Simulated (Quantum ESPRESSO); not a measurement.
# The band structure of KI

KI in the cubic space group Fm3̄m; a = 7.066 Å. These bands were taken from a PBE calculation by Quantum ESPRESSO (a plane-wave cutoff of 1034 eV). Dots are the computed points. Zero is the top of the valence band.

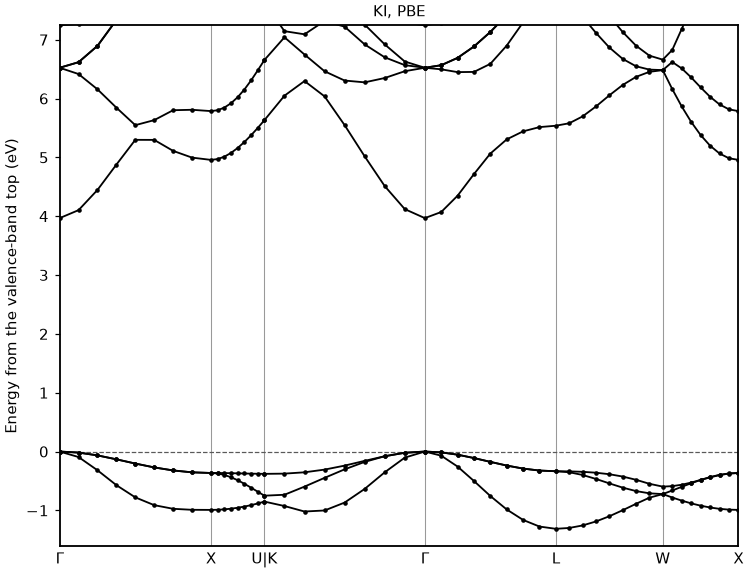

Both band edges lie at Γ on this path. The gap is 3.97 eV and direct on this path, to within 0.01 eV. The uppermost set of filled bands, three in number, spans 1.3 eV on these lines. Gaps from PBE tend to fall short of measured ones, often by a third or more. No spin–orbit coupling is included, which for I changes the bands noticeably.

| point | highest filled (eV) | lowest empty (eV) | difference (eV) |
| --- | --- | --- | --- |
| Γ | 0.00 | 3.97 | 3.97 |
| X | −0.36 | 4.96 | 5.32 |
| U | −0.38 | 5.63 | 6.01 |
| K | −0.38 | 5.63 | 6.01 |
| L | −0.33 | 5.54 | 5.87 |
| W | −0.60 | 6.48 | 7.08 |

Wall times in the study that this comes from, which may hold more runs than are used here (Quantum ESPRESSO's pw.x, PBE, KI, 2 atoms, cutoff 76 Ry), all on 4 MPI ranks of Arm Neoverse V1, shared host:

| run | k-mesh | wall time |
| --- | --- | --- |
| SCF | 6×6×6 | 14 s |
| bands at fixed density | – | 16 s |

Each time is that of one step. Some steps read the files of earlier runs, which need not all be listed here.

[This study's Quantum ESPRESSO runs used version 7.5.]
